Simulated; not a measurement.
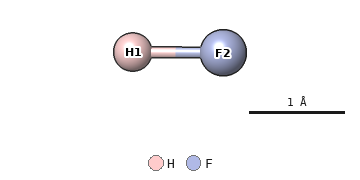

**Figure 1.** The starting structure (ball-and-stick view, seen on its broad side; atoms are numbered from 1 in the order of the input).

Geometry relaxation, with input and output: HF

The run: geometry relaxation of HF. Method and program: RKS PBE0-D4/def2-TZVP.

Figures and captions count atoms from 1; the log counts them from 0 in places.

## Input file
```yaml
crystal:
  periodic: [false, false, false]
  atoms:
    - {symbol: H, position_ang: [0.615053, -1.001611, -1.391218]}
    - {symbol: F, position_ang: [0.534209, -1.914690, -1.663143]}
basis:
  gaussian: {orbitals: def2-TZVP}
hamiltonian: {xc: pbe0, dispersion: d4}
relax: {f_tol: 0.005, max_steps: 200}
```

Machine: 4 threads of Arm Neoverse V2, 23 GiB of memory available, shared host.

Command:
```bash
dft run in.yaml --threads 4 --pin off --events-out ev --progress --plain --max-ram 9574MiB
```

## The program's output
```
Functional definition: PBE0
  name "PBE0"
  cite "Adamo & Barone, J. Chem. Phys. 110, 6158 (1999) doi:10.1063/1.478522"
  cite "Perdew, Burke & Ernzerhof, Phys. Rev. Lett. 77, 3865 (1996) doi:10.1103/PhysRevLett.77.3865"
  parent pbe
  parameter a = 0.25
  parameter kappa = 0.804
  parameter beta = 0.06672455060314922
  exchange = (1 - a)*pbe_x(kappa = kappa, mu = beta*pi^2/3) + a*exact_x
  correlation = pbe_c(beta = beta)
200 factors; their error is unknown
mean field evaluation 1: about -2730.3771 eV, gradient 3.1e1 eV
mean field evaluation 2: about -2728.9696 eV, gradient 4.6e1 eV
mean field evaluation 4: about -2731.7528 eV, gradient 1.4e-1 eV
mean field evaluation 8: about -2731.7654 eV, gradient 1.3e-3 eV
mean field -2731.76542442 eV, -100.3905276902 hartree, gradient 7.3e-6 eV, S^2 0.000000; 0 other end points of the search recorded, 0 dependent functions left out
the calculation of the forces begins
reference -2731.76543335 eV, -100.3905280185 hartree; 5, 5 occupied and 32, 32 virtual orbitals, 200 factors
relax step   1: F+E_penalty+E_count = -2731.76694951 eV  Δ(F+E_penalty+E_count) = +0.000e0 eV  max|allowed force component| = 1.839e0 eV/Å  Δτ_max = 0.0000 Å  (21 SCF iters, accepted)
these checks for a lower state are left out or cut short: starts, cluster_reference, orbital_swaps, neighbouring_geometries, increment
200 factors; their error is unknown
mean field evaluation 16: about -2731.7997 eV, gradient 1.9e-1 eV
mean field -2731.79974943 eV, -100.3917891111 hartree, gradient 2.5e-5 eV, S^2 0.000000; 0 other end points of the search recorded, 0 dependent functions left out
the calculation of the forces begins
reference -2731.79975798 eV, -100.3917894256 hartree; 5, 5 occupied and 32, 32 virtual orbitals, 200 factors
relax step   2: F+E_penalty+E_count = -2731.80126537 eV  Δ(F+E_penalty+E_count) = -3.432e-2 eV  max|allowed force component| = 4.554e-1 eV/Å  Δτ_max = 0.0140 Å  (24 SCF iters, accepted)
these checks for a lower state are left out or cut short: starts, cluster_reference, orbital_swaps, neighbouring_geometries, increment
200 factors; their error is unknown
mean field -2731.80168115 eV, -100.3918601004 hartree, gradient 2.5e-5 eV, S^2 0.000000; 0 other end points of the search recorded, 0 dependent functions left out
the calculation of the forces begins
reference -2731.80168957 eV, -100.3918604101 hartree; 5, 5 occupied and 32, 32 virtual orbitals, 200 factors
relax step   3: F+E_penalty+E_count = -2731.80319418 eV  Δ(F+E_penalty+E_count) = -1.929e-3 eV  max|allowed force component| = 4.605e-2 eV/Å  Δτ_max = 0.0044 Å  (25 SCF iters, accepted)
these checks for a lower state are left out or cut short: starts, cluster_reference, orbital_swaps, neighbouring_geometries, increment
200 factors; their error is unknown
mean field evaluation 32: about -2731.8017 eV, gradient 1.9e-1 eV
mean field -2731.80169075 eV, -100.3918604535 hartree, gradient 2.5e-5 eV, S^2 0.000000; 0 other end points of the search recorded, 0 dependent functions left out
the calculation of the forces begins
reference -2731.80169920 eV, -100.3918607639 hartree; 5, 5 occupied and 32, 32 virtual orbitals, 200 factors
relax step   4: F+E_penalty+E_count = -2731.80320423 eV  Δ(F+E_penalty+E_count) = -1.005e-5 eV  max|allowed force component| = 3.159e-2 eV/Å  Δτ_max = 0.0007 Å  (25 SCF iters, accepted)
these checks for a lower state are left out or cut short: starts, cluster_reference, orbital_swaps, neighbouring_geometries, increment
200 factors; their error is unknown
mean field -2731.80169997 eV, -100.3918607921 hartree, gradient 2.5e-5 eV, S^2 0.000000; 0 other end points of the search recorded, 0 dependent functions left out
the calculation of the forces begins
reference -2731.80170840 eV, -100.3918611022 hartree; 5, 5 occupied and 32, 32 virtual orbitals, 200 factors
relax step   5: F+E_penalty+E_count = -2731.80321326 eV  Δ(F+E_penalty+E_count) = -9.035e-6 eV  max|allowed force component| = 3.774e-5 eV/Å  Δτ_max = 0.0003 Å  (23 SCF iters, accepted)
200 factors; their error is unknown
mean field evaluation 64: about -2731.8017 eV, gradient 6.9e-6 eV
```

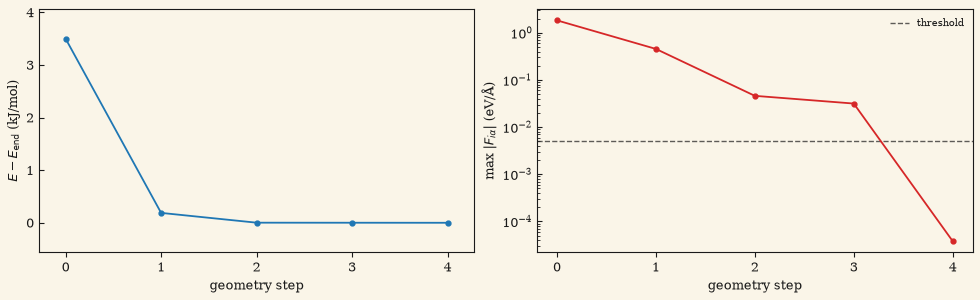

**Figure 2.** Progress of the relaxation, step by step (the first geometry is step 0 here and step 1 in the log).

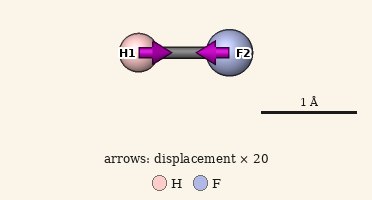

**Figure 3.** The starting structure with the displacements as pink arrows, magnified 20 times (ball-and-stick view, seen at a tilt). The two geometries are laid on each other by the best rigid fit. Over 4 geometry steps the energy falls by 3.50 kJ/mol. Largest force component: 1.8 eV/Å at the start, under 0.0001 eV/Å at the end. The largest moves after the best rigid fit, 0.018 Å, are those of H1 and F2. By element the largest moves are H 0.018 Å, F 0.018 Å. Among the contacts that change: H1–F2 0.956 → 0.920 Å. (Atoms are counted from 1 in the order of the input.)

```
mean field -2731.80169997 eV, -100.3918607921 hartree, gradient 2.5e-5 eV, S^2 0.000000; 1 other end points of the search recorded, 0 dependent functions left out
the calculation of the forces begins
reference -2731.80170840 eV, -100.3918611022 hartree; 5, 5 occupied and 32, 32 virtual orbitals, 200 factors
Total energy: -2731.80322170 eV, -100.3919167147 hartree
Atom 0 at     0.613528    -1.018839    -1.396349 Å, force    -0.000003    -0.000038    -0.000011 eV/Å
Atom 1 at     0.535734    -1.897462    -1.658012 Å, force     0.000003     0.000038     0.000011 eV/Å
Dipole moment:     0.033891     0.382775     0.113995 e Å
```

## Trajectory as extended XYZ (Å, eV, eV/Å), 5 frames, from step=1 to step=5
```
2
Properties=species:S:1:pos:R:3:forces:R:3 step=1 energy=-2731.76695
H     0.6151   -1.0016   -1.3912   -0.1628  -1.8385  -0.5475
F     0.5342   -1.9147   -1.6631    0.1628   1.8385   0.5475
2
Properties=species:S:1:pos:R:3:forces:R:3 step=2 energy=-2731.80127
H     0.6139   -1.0150   -1.3952   -0.0403  -0.4554  -0.1356
F     0.5354   -1.9013   -1.6592    0.0403   0.4554   0.1356
2
Properties=species:S:1:pos:R:3:forces:R:3 step=3 energy=-2731.80319
H     0.6135   -1.0192   -1.3965    0.0041   0.0461   0.0137
F     0.5358   -1.8971   -1.6579   -0.0041  -0.0461  -0.0137
2
Properties=species:S:1:pos:R:3:forces:R:3 step=4 energy=-2731.80320
H     0.6136   -1.0186   -1.3963   -0.0028  -0.0316  -0.0094
F     0.5357   -1.8977   -1.6581    0.0028   0.0316   0.0094
2
Properties=species:S:1:pos:R:3:forces:R:3 step=5 energy=-2731.80321
H     0.6135   -1.0188   -1.3963    0.0000   0.0000   0.0000
F     0.5357   -1.8975   -1.6580    0.0000   0.0000   0.0000
```

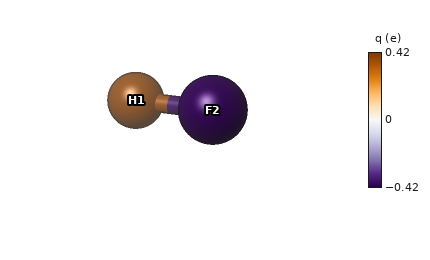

**Figure 4.** Mulliken charges, as the colour of each atom (ball-and-stick view, seen at a tilt; atoms are numbered from 1 in the order of the input). By element: H +0.40 and F −0.40 e.

## Key numbers

```csv
quantity,value
outcome,converged
total energy,−2731.8032 eV
mean-field energy,−2731.8017 eV
dispersion energy,−0.0015 eV
SCF solution under orbital rotations,stable
largest force (length of the vector) at the end,under 0.001 eV/Å
dipole moment,1.93 D
peak memory,0.5 GiB
```

Run time: the PBE0-D4/def2-TZVP relaxation behind this (2 atoms in its input) needed 0.5 s (wall time) on 4 threads of Arm Neoverse V2. The machine was shared with other jobs. The program was a development build.
